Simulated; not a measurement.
**Single-point calculation of CH5Si (charge +1)**

CH5Si, charge +1, SMILES C[SiH2+], computed with RHF-CCSD(T), frozen core/def2-TZVPP.

The geometry is a minimum found at another level. The geometry comes from this level: PBE0-D4/def2-TZVP.

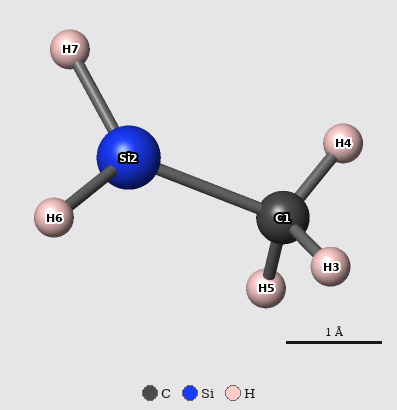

*The structure as given in the input (ball-and-stick view, seen at a tilt; atoms are numbered from 1 in the order of the input).*

### The input
```yaml
crystal:
  periodic: [false, false, false]
  atoms:
    - {symbol: C, position_ang: [-0.187866, -0.781093, -0.219599]}
    - {symbol: Si, position_ang: [0.257004, 0.891026, 0.300127]}
    - {symbol: H, position_ang: [-0.671921, -1.347068, 0.579710]}
    - {symbol: H, position_ang: [0.666149, -1.322447, -0.634349]}
    - {symbol: H, position_ang: [-0.925430, -0.667479, -1.033811]}
    - {symbol: H, position_ang: [-0.482292, 1.590245, 1.366296]}
    - {symbol: H, position_ang: [1.344366, 1.636816, -0.358345]}
basis:
  gaussian: {orbitals: def2-TZVPP}
total_charge: 1
correlation: {method: ccsd_t}
```

Run on 2 threads of Arm Neoverse V1, 95 GiB of memory available, shared host.

Command:
```bash
dft run in.yaml --threads 2 --pin off --events-out ev --progress --plain --max-ram 4352MiB
```

### Log
```
Functional definition: HF
  name "HF"
  cite "Fock, Z. Phys. 61, 126 (1930) doi:10.1007/BF01340294"
  parent pbe
  exchange = exact_x
  correlation = 0
800 factors; integrals over basis functions are off by at most 8.4e-4 eV
mean field evaluation 1: about -8960.7064 eV, gradient 4.0e1 eV
mean field evaluation 2: about -8960.7073 eV, gradient 4.0e1 eV
mean field evaluation 4: about -8964.6293 eV, gradient 2.3e0 eV
mean field evaluation 8: about -8964.6559 eV, gradient 9.7e-2 eV
mean field evaluation 16: about -8964.6554 eV, gradient 3.4e-1 eV
mean field -8964.65597597 eV, -329.4450306549 hartree, gradient 3.3e-6 eV, S^2 0.000000; 0 other end points of the search recorded, 0 dependent functions left out
6 core orbitals not correlated: weight in the atoms' cores, before any rotation towards them, 1.000 or more for the frozen orbitals, at most 0.000 for the correlated occupied ones
reference -8964.65597597 eV, -329.4450306549 hartree; 6, 6 occupied and 131, 131 virtual orbitals, 800 factors
second order -7.58241700 eV of doubles, -0.00000000 eV of singles
cycle   1  -8.21540734 eV  change   -6.3e-1 eV  update   6.1e-2
cycle   2  -8.47319200 eV  change   -2.6e-1 eV  update   2.0e-2
cycle   3  -8.49910411 eV  change   -2.6e-2 eV  update   6.5e-3
cycle   4  -8.49663600 eV  change    2.5e-3 eV  update   1.9e-3
cycle   5  -8.49624580 eV  change    3.9e-4 eV  update   7.5e-4
cycle   6  -8.49614234 eV  change    1.0e-4 eV  update   2.4e-4
cycle   7  -8.49611432 eV  change    2.8e-5 eV  update   6.7e-5
cycle   8  -8.49612369 eV  change   -9.4e-6 eV  update   2.4e-5
cycle   9  -8.49612014 eV  change    3.6e-6 eV  update   6.8e-6
```

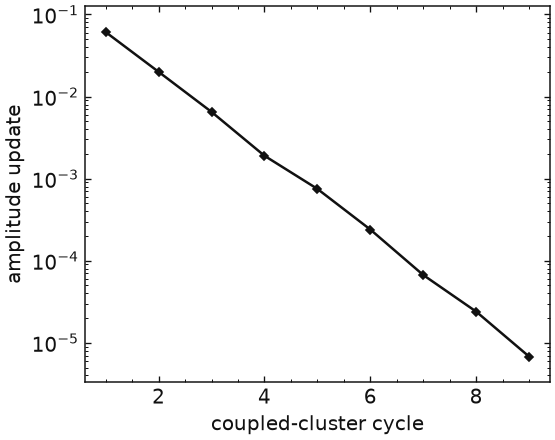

*Convergence of the coupled-cluster equations: amplitude update against the coupled-cluster cycle.*

The residual falls at every step.

```
perturbative correction -0.27432477 eV, -0.0100812495 hartree
Total energy: -8973.42642088 eV, -329.7673385605 hartree
```

### Summary

| quantity | value |
| --- | --- |
| outcome | converged |
| total energy | −8973.4264 eV |
| mean-field energy | −8964.6560 eV |
| CCSD correlation | −8.4961 eV |
| (T) correction | −0.2743 eV |
| T1 diagnostic | 0.010 |
| SCF solution under orbital rotations | stable |
| wall time | 7 s (CPU time 14 s) |
| peak memory | 0.77 GiB |
